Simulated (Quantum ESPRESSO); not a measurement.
# BN (F-43m): what a setting does to the phonons, part 4 of 4

Which settings are enough for the phonons of BN (F-43m)?

Quantum ESPRESSO 7.5; DFT LDA, scalar-relativistic, plane waves, PseudoDojo norm-conserving pseudopotentials.

So far. Step 18 (Linear response at Γ, k mesh 14×14×14): The highest optical mode without the LO-TO term lies at 1068.6 cm⁻¹, +0.0 from the run before.

### Step 19. Ground state, k mesh 16×16×16

The input, scf.in:

```
&CONTROL
  calculation = 'scf'
  prefix      = 'x'
  outdir      = './tmp'
  pseudo_dir  = './pseudo'
  tprnfor     = .true.
  tstress     = .true.
/
&SYSTEM
  ibrav       = 0
  nat         = 2
  ntyp        = 2
  ecutwfc     = 92.0
  occupations = 'fixed'
  nbnd        = 6
/
&ELECTRONS
  conv_thr         = 1.0d-12
  mixing_beta      = 0.7
  electron_maxstep = 100
/
ATOMIC_SPECIES
 B      10.8100  B.upf
 N      14.0070  N.upf
CELL_PARAMETERS angstrom
    -1.790680992    0.000000000    1.790680992
     0.000000000    1.790680992    1.790680992
    -1.790680992    1.790680992    0.000000000
ATOMIC_POSITIONS crystal
 B      0.000000000   0.000000000   0.000000000
 N      0.750000000   0.750000000   0.750000000
K_POINTS automatic
 16 16 16 0 0 0
```

Started as:

```bash
$ OMP_NUM_THREADS=1 mpirun -n 4 pw.x -nk 4 -in scf.in > scf.out
```

The log of the run:

```text
[banners, grids, parts of the stress and lines that vanish by symmetry left out]
[banner, memory and clock lines left out]
Program PWSCF v.7.5

[...]
kinetic-energy cutoff     =      92.0000  Ry
     charge density cutoff     =     368.0000  Ry
     scf convergence threshold =      1.0E-12
[...]
Exchange-correlation= SLA  PW   NOGX NOGC
                           (   1   4   0   0   0   0   0)
[...]
24 Sym. Ops. (no inversion) found
[...]
number of k points=   145
[...]
c_bands:  1 eigenvalues not converged
[...]
End of self-consistent calculation
[...]
highest occupied, lowest unoccupied level (ev):    11.3616   15.8188
!    total energy              =     -26.85198698 Ry
[...]
convergence has been achieved in  14 iterations
[...]
atom    1 type  1   force =    -0.00000000    0.00000000   -0.00000000
     atom    2 type  2   force =     0.00000000   -0.00000000    0.00000000
     Total force =     0.000000     Total SCF correction =     0.000000
[...]
total   stress  (Ry/bohr**3)                   (kbar)     P=        0.28
[...]
XML data file, charge density, pseudopotentials, collected wavefunctions
```

It took 7.7 s on 4 MPI ranks of Arm Neoverse V1, shared host.

### Step 20. Zone-centre response, k mesh 16×16×16

It starts from a fresh copy of the ground state of step 19.

The input, ph.in:

```
phonons
&INPUTPH
  prefix = 'x'
  outdir = './tmp'
  fildyn = 's.dyn'
  tr2_ph = 1.0d-18
  epsil  = .true.
/
0.000000000000 0.000000000000 0.000000000000
```

Started as:

```bash
$ OMP_NUM_THREADS=1 mpirun -n 4 ph.x -nk 4 -in ph.in > ph.out
```

The log of the run:

```text
[banners, grids, parts of the stress and lines that vanish by symmetry left out]
[banner, memory and clock lines left out]
Program PHONON v.7.5

[...]
Exchange-correlation= PW
                           (   1   4   0   0   0   0   0)
[...]
kinetic-energy cut-off    =      92.0000  Ry
     charge density cut-off    =     368.0000  Ry
     convergence threshold     =      1.0E-18
[...]
Exchange-correlation= PW
                           (   1   4   0   0   0   0   0)
[...]
q = (   0.0000000   0.0000000   0.0000000 )
     25 Sym.Ops. (with q -> -q+G )
     G cutoff =  213.4776  (   9257 G-vectors)     FFT grid: ( 30, 30, 30)
     number of k points=   145
[...]
Mode symmetry, T_d (-43m)  point group:
[...]
Dielectric constant
[...]
End of electric fields calculation
          Dielectric constant in cartesian axis
          (       4.506523487      -0.000000000       0.000000000 )
[...]
Ey  (        0.00000        1.87838        0.00000 )
      Ez  (        0.00000        0.00000        1.87838 )
           atom    2  N     Mean Z*:       -1.87837
      Ex  (       -1.87837        0.00000        0.00000 )
      Ey  (        0.00000       -1.87837        0.00000 )
      Ez  (        0.00000        0.00000       -1.87837 )
          Effective charges Sum: Mean:        0.00002
[...]
Effective charges (d Force / dE) in cartesian axis with asr applied:
           atom    1  B     Mean Z*:        1.87837
[...]
atom    2  N     Mean Z*:       -1.87837
[...]
q = (    0.000000000   0.000000000   0.000000000 )
[...]
freq (    1) =      -0.020708 [THz] =      -0.690747 [cm-1]
     freq (    2) =      -0.020708 [THz] =      -0.690747 [cm-1]
     freq (    3) =      -0.020708 [THz] =      -0.690747 [cm-1]
     freq (    4) =      32.036615 [THz] =    1068.626464 [cm-1]
     freq (    5) =      32.036615 [THz] =    1068.626464 [cm-1]
     freq (    6) =      32.036615 [THz] =    1068.626464 [cm-1]
[...]
Mode symmetry, T_d (-43m)  point group:
     freq (   1-   3) =         -0.7  [cm-1]   --> T_2  G_15 P_4   I+R
     freq (   4-   6) =       1068.6  [cm-1]   --> T_2  G_15 P_4   I+R
```

Run time: 66 s. Hardware: 4 MPI ranks; 4.4 min of CPU time.

The highest optical mode without the LO-TO term lies at 1068.6 cm⁻¹, +0.0 from the run before.

### Step 21. The series together: k divisions

No sum rule. Series, by row:

```
k divisions (longest)  mode 1 (cm⁻¹)  mode 2 (cm⁻¹)  mode 3 (cm⁻¹)  mode 4 (cm⁻¹)  mode 5 (cm⁻¹)  mode 6 (cm⁻¹)  mean ε∞  pressure (GPa)  CPU time (s)
                    4          -2.27          -2.27          -2.27           1074           1074           1074    5.126            0.68          24.9
                    6           1.75           1.75           1.75           1069           1069           1069    4.603            0.07          40.1
                    8          -2.76          -2.76          -2.76           1069           1069           1069    4.521            0.03            70
                   10           0.76           0.76           0.76           1069           1069           1069    4.508            0.03         101.3
                   12          -2.32          -2.32          -2.32           1069           1069           1069    4.507            0.03         146.4
                   14          -2.03          -2.03          -2.03           1069           1069           1069    4.506            0.03         208.4
                   16          -0.69          -0.69          -0.69           1069           1069           1069    4.506            0.03         295.3
```

Shifts of the modes along the series. Frequency less that of the tightest run, optical mode 1 against k divisions:

```
k divisions  frequency less that of the tightest run, optical mode 1 (cm⁻¹)
       4.00                                                            5.78
       6.00                                                            0.55
       8.00                                                            0.05
      10.00                                                               0
      12.00                                                               0
      14.00                                                               0
      16.00                                                               0
```

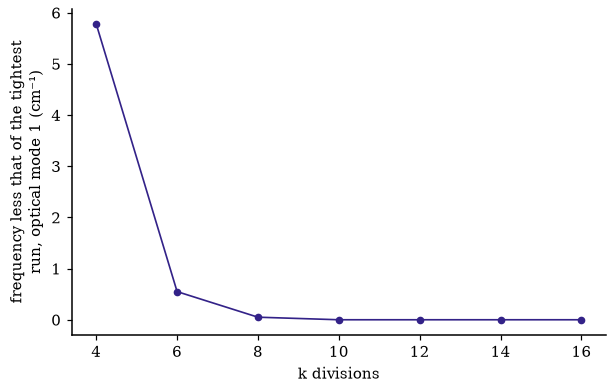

Frequency less that of the tightest run, optical mode 1 against k divisions.

The optical modes lie up to 5.8 cm⁻¹ from the reference run of the series, and 0.00 cm⁻¹ in the run next to it. These are the frequencies of ph.x before the sum rule.

### Step 22. Results

| Quantity | Value |
| --- | --- |
| volume per atom | 5.74 Å³ |
| gap on the k-mesh | 4.46 eV |
| highest optical zone-centre mode (no LO-TO term) | 1069 cm⁻¹ |
| highest mode moved by the LO-TO term | 1301 cm⁻¹ |
| mean high-frequency dielectric constant | 4.51 |
| largest Born charge in size (third of the trace) | 1.88 e |
| mean static dielectric constant | 6.68 |
| imaginary optical modes at the zone centre (no q mesh in this session) | none |
| shift between the two tightest values of k divisions | 0 cm⁻¹ |

What this shows: The step to the tightest k divisions moves no mode (acoustic ones at Γ apart) by more than 0.05 cm⁻¹, and from k divisions 6 on these modes hold within 1 cm⁻¹ of the tightest run. Over the series in k divisions the highest listed mode runs from 1068.6 to 1074.4 cm⁻¹ and the CPU time spans a factor of 12. At the LDA level the optical modes of BN (F-43m) at the zone centre (no LO-TO term) lie at 1069 cm⁻¹. Along the directions run, the highest mode that the macroscopic field moves lies at 1301 cm⁻¹. Lattice motion raises the mean dielectric constant from 4.507 to 6.677. The Lyddane-Sachs-Teller relation holds: (ωLO/ωTO)² is 1.48 and ε₀/ε∞ is 1.48. These are harmonic frequencies at zero temperature: anharmonic shifts and linewidths and thermal expansion are left out. The structure comes from a database and need not be the phase that is stable at ambient conditions.

[Host names and launcher messages were left out of these logs when they were recorded.]

[Logs are printed without paths, hosts, clocks, repeated set-up lines and the standing remarks that a program may print on its own settings, such as how far it seeks lower states.]

[Hosts, paths, dates, database ids (printed as entryN), source tags and the programs' standing remarks are cut or masked in the printed files.]
